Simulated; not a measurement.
**Single-point calculation of CsH**

- system: CsH (Fm-3m, 4 atoms in the cell)
- method: DFT PBE, scalar-relativistic, plane waves, PAW, no spin polarisation

The structure derives from an entry of the Crystallography Open Database. It belongs to a series of runs on one base structure; here: the host in the larger cell, on the changed cell's mesh. Figures and captions count atoms from 1; the log counts them from 0 in places.

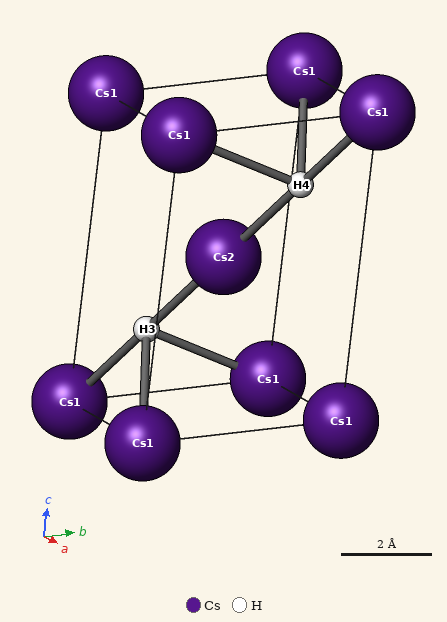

The structure as given in the input (ball-and-stick view of the reduced cell, seen slightly off an axis; atoms are numbered from 1 in the order of the input). Near neighbours in the crystal (not all of them lie inside the picture): Cs has 6 H at 3.22 Å; H has 6 Cs at 3.22 Å.

**Key numbers**

- outcome: converged
- space group (tolerance 0.01 Å): Fm-3m (225)
- electrons treated: 20
- free energy: −11373.9149 eV
- Fermi energy: 4.255 eV
- gap on the k-point mesh: 2.36 eV
- pressure: 0.01 GPa
- largest force (length of the vector): under 0.001 eV/Å
- hardware: 2 threads of Arm Neoverse V2, 24 GiB of memory available, shared host
- wall time: 16 s (CPU time 32 s)
- peak memory: 0.86 GiB

Warnings of the run: the k-point mesh lowers the symmetry that the run can use.

**The input**
```yaml
crystal:
  lattice:
    - [0.0, 6.4330810496, 6.4330810496]
    - [3.2165405248, 0.0, 3.2165405248]
    - [3.2165405248, 3.2165405248, 0.0]
  atoms:
    - { symbol: Cs, position: [0.0, 0.0, 0.0] }
    - { symbol: Cs, position: [0.5, 0.0, 0.0] }
    - { symbol: H, position: [0.25, 0.5, 0.5] }
    - { symbol: H, position: [0.75, 0.5, 0.5] }
basis:
  ecutwfc: 420
kpoints:
  mp_grid: { grid: [10, 12, 12] }
hamiltonian:
  xc: pbe
scf:
  occupations: { method: gaussian, width: 0.1 }
output:
  forces: true
  stress: true
  eigenvalues: true
```

Command:
```bash
dft run input.yaml --threads 2 --pin off --max-ram 5120MiB --backend cpu --events-out ev --progress --plain --runs-dir out
```

**Log**
```
Warning: crystal.symmetry: narrowed to the stabiliser of the k-point mesh — unitary ops 24 → 8; excluded 16 operations that carry a point of the 10×12×12 mesh (shift [0, 0, 0]) off the mesh (the run samples exactly the mesh kpoints.mp_grid names, as under crystal.symmetry.detect: false, and its converged state has the mesh's symmetry, not the crystal's; ε∞, the Born charges and the force constants of a linear response (`dielectric:` by the response, `phonons.method: dfpt`) are averaged over those of the crystal's operations that the state keeps within a tolerance, where `mesh_tensors`, `unaveraged_element` or `gamma_mean_max_change_ev_ang2` stands beside them; a row that `dielectric.field_direction` solves alone is averaged likewise, with nothing beside; a Γ-centred mesh of equal divisions is mapped onto itself by every operation and keeps the whole group, as does a half-shifted one under kpoints.further_shifts: images)
Engine: dft, aarch64-unknown-linux-gnu
Pseudopotentials: kind: paw
Pseudopotential: Cs, paw, valence charge 9, recommended cutoff 420 eV (normal), Cs.paw
Pseudopotential: H, paw, valence charge 1, recommended cutoff 420 eV (normal), H.paw
Functional definition: PBE
  parameter kappa = 0.804
  parameter beta = 0.06672455060314922
  exchange = pbe_x(kappa = kappa, mu = beta*pi^2/3)
  correlation = pbe_c(beta = beta)
Crystal: 4 atoms, lattice volume = 133.115 Å³
Basis set: ecut = 420 eV, 2599 PW (Γ), exchange–correlation on 128×64×64 points (8 copies of the dense FFT grid, shifted against one another)
Bands: 14, of which v1, the nominal top of the filled ones, is band 10 counted from 1 (9 counted from 0)
Symmetry: 8 space group operations
k-points: 398 of 1440
Non-local potential: Cs, projectors of the file, l = 0: 3, l = 1: 2, l = 2: 2, l = 3: 2
Non-local potential: H, projectors of the file, l = 0: 2, l = 1: 1
PAW form: soft (Blöchl's): semilocal exchange-correlation on the pseudo side does not see the compensation charge
PAW one-centre angular grid: Cs, 194 points (default); XC on 64 Gauss nodes
PAW one-centre angular grid: H, 110 points (default); XC on 64 Gauss nodes
Initial density: superposition of atomic densities (neutral atoms: chi_scale 0, normalization atom), corrected by the library's trained network
Initial wavefunctions: pseudopotential atomic-orbital guess
Functional: x = pbe(κ = 0.804, μ = 0.2195149727645171), c = pbe(β = 0.06672455060314922)
SCF iter   1: F=—  HF=-11373.914388 eV  |F-HF|=—  |Δ(HF+E_count)|=         —  Δρ=2.84e-4  dr2=1.71e-4  ethr=1.77e-3  ⟨swp⟩=6.2  Hψ=34362  notcnv=0
preconditioner: auto → Resta (q_TF=auto, 1.989 Å⁻¹)  ε∞=2.6  [insulator: Δε(μ)=2.358 eV  Ē_g=10.323 eV  σ=0.100 eV  W_gap=1.00  n_scr=22 (ndim 8)  ℏωp=12.9 eV  f_vac=0.019  D(μ)=0.00/eV (n_scr^D=0)  ε∞_Penn≈2.6]
SCF iter   2: F=—  HF=-11373.914849 eV  |F-HF|=—  |Δ(HF+E_count)|=   4.62e-4  Δρ=1.04e-4  dr2=1.69e-5  ethr=8.53e-7  ⟨swp⟩=2.9  Hψ=14296  notcnv=0
SCF iter   3: F=—  HF=-11373.914906 eV  |F-HF|=—  |Δ(HF+E_count)|=   5.68e-5  Δρ=5.65e-5  dr2=4.67e-6  ethr=8.43e-8  ⟨swp⟩=2.9  Hψ=8491  notcnv=0
SCF iter   4: F=—  HF=-11373.914942 eV  |F-HF|=—  |Δ(HF+E_count)|=   3.53e-5  Δρ=1.05e-5  dr2=2.49e-7  ethr=2.33e-8  ⟨swp⟩=2.0  Hψ=8756  notcnv=0
iter 5 did not close the SCF: its close was put off for the readings that it lacked (scf_convergence_deferred on its scf_iter line)
SCF iter   5: F=-11373.914943 eV  HF=-11373.914943 eV  |F-HF|=4.05e-8  |Δ(HF+E_count)|=   9.76e-7  Δρ=3.21e-6  dr2=1.85e-8  ethr=1.25e-9  ⟨swp⟩=2.0  Hψ=8758  notcnv=0
SCF iter   6: F=-11373.914943 eV  HF=-11373.914943 eV  |F-HF|=8.19e-10  |Δ(HF+E_count)|=   5.05e-8  Δρ=9.52e-7  dr2=2.12e-9  ethr=9.27e-11  ⟨swp⟩=3.1  Hψ=26207  notcnv=0
SCF 1 converged in 6 iterations: F = -11373.914943 eV  dr2 = 2.12e-9
  greatest PAW one-centre occupation: 0.926 electrons in one spin orbital (limit 2), on the Cs atom at site 1 (counted from 0), in its partial waves of l = 0
```

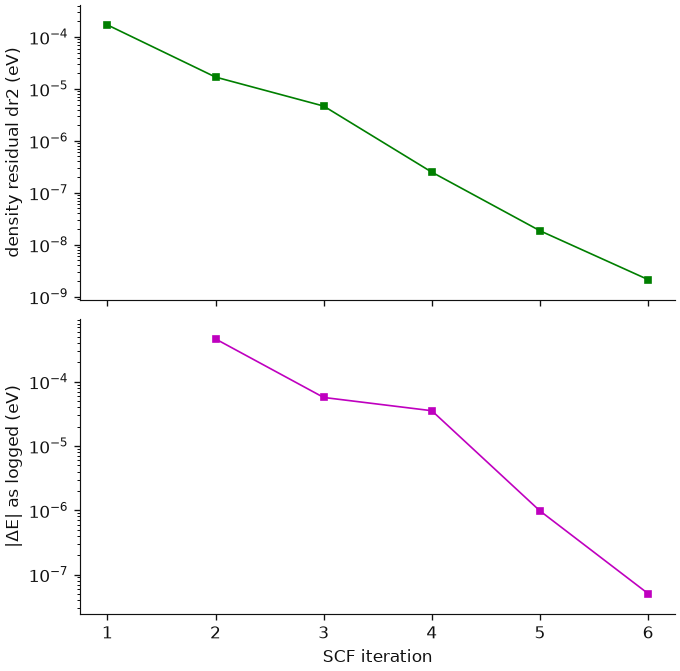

Convergence of the self-consistent field: density residual dr2 and size of the energy change against the SCF iteration. The residual falls at every step.

```
SCF converged after 6 iterations
Free energy (F): -11373.914943 eV
Harris-Foulkes:  -11373.914943 eV  (|F-HF|=8.19e-10)
Internal energy: -11373.914943 eV  (E = F + TS)
E sigma→0 (E₀):  -11373.914943 eV
Fermi energy:    4.255404 eV
--- Per-component energies (eV) ---
  E_band       = -124.796555
  E_kinetic    = 310.422918
  E_local      = -542.120960  (includes V_loc(G=0)·N_el)
  E_nonlocal   = 62.777098
  E_hartree    = 181.413206
  E_xc         = -366.732496
  E_vxc        = -276.234779  (∫ρ·V_xc dr)
  E_paw        = -10134.230019  (= ΣΔE_a)
  E_vpaw       = -42.463976  (= ΣTr[D̂ρ^β])
  E_aug_tail   = -0.002145  (compensation charges beyond the density's cutoff)
  E_ewald      = -885.442546
  E_smearing   = -0.000000  (= −TS)
  E_closure    = 0.000000  (closes the sum)
  Σ components = -11373.914943   (vs F -11373.914943, Δ=0.00e0)
--- Forces (eV/Å), atoms counted from 1 ---
  atom   1  Cs     0.00000000     0.00000000    -0.00000000
  atom   2  Cs     0.00000000    -0.00000000     0.00000000
  atom   3  H      0.00000000     0.00000000     0.00000000
  atom   4  H      0.00000000     0.00000000     0.00000000
  max |Σ_I F_I| component: 2.60e-29 eV/Å
--- Stress (GPa, compression-positive) ---
        0.008168      -0.000001      -0.000001
       -0.000001       0.008168       0.000001
       -0.000001       0.000001       0.008168
  P = ⅓ Tr σ = 0.0082 GPa (0.082 kbar)
--- Band table (eV; the first three rows and the last of 398) ---
  k-point 0: bands = ["-18.3305", "-18.2615", "-5.5881", "-4.9085", "-4.9085", "-4.8228", "-4.8228", "-4.8228", "1.4417", "3.0764", "5.4344", "7.8795", "7.8795", "8.3137"]
  k-point 1: bands = ["-18.3259", "-18.2600", "-5.5650", "-4.9400", "-4.9198", "-4.8818", "-4.8286", "-4.8286", "1.5444", "2.9934", "5.5819", "7.8430", "7.9926", "8.0889"]
  k-point 2: bands = ["-18.3134", "-18.2560", "-5.5042", "-5.0361", "-5.0202", "-4.9505", "-4.8446", "-4.8446", "1.8231", "2.7798", "5.9820", "7.4602", "7.7196", "8.3254"]
  k-point 397: bands = ["-18.2505", "-18.2505", "-5.4365", "-5.4365", "-5.1057", "-5.1057", "-4.9917", "-4.9917", "2.5094", "2.5094", "6.4594", "6.4594", "7.5966", "7.5966"]
```

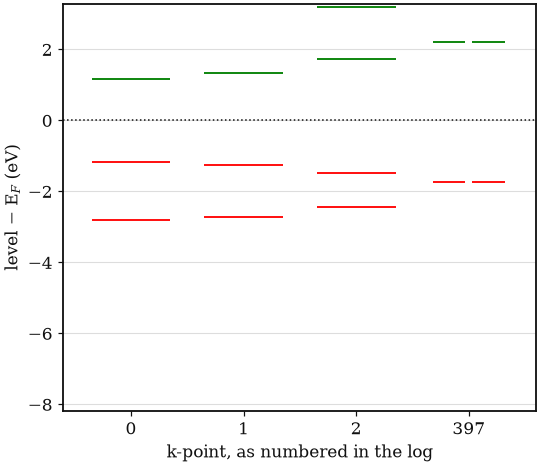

Kohn–Sham levels near the Fermi level (dotted) at the few k-points that the log prints; levels within 0.02 eV of each other stand side by side. Among these points the highest filled and lowest empty levels are 2.36 eV apart, which is the gap on the mesh.
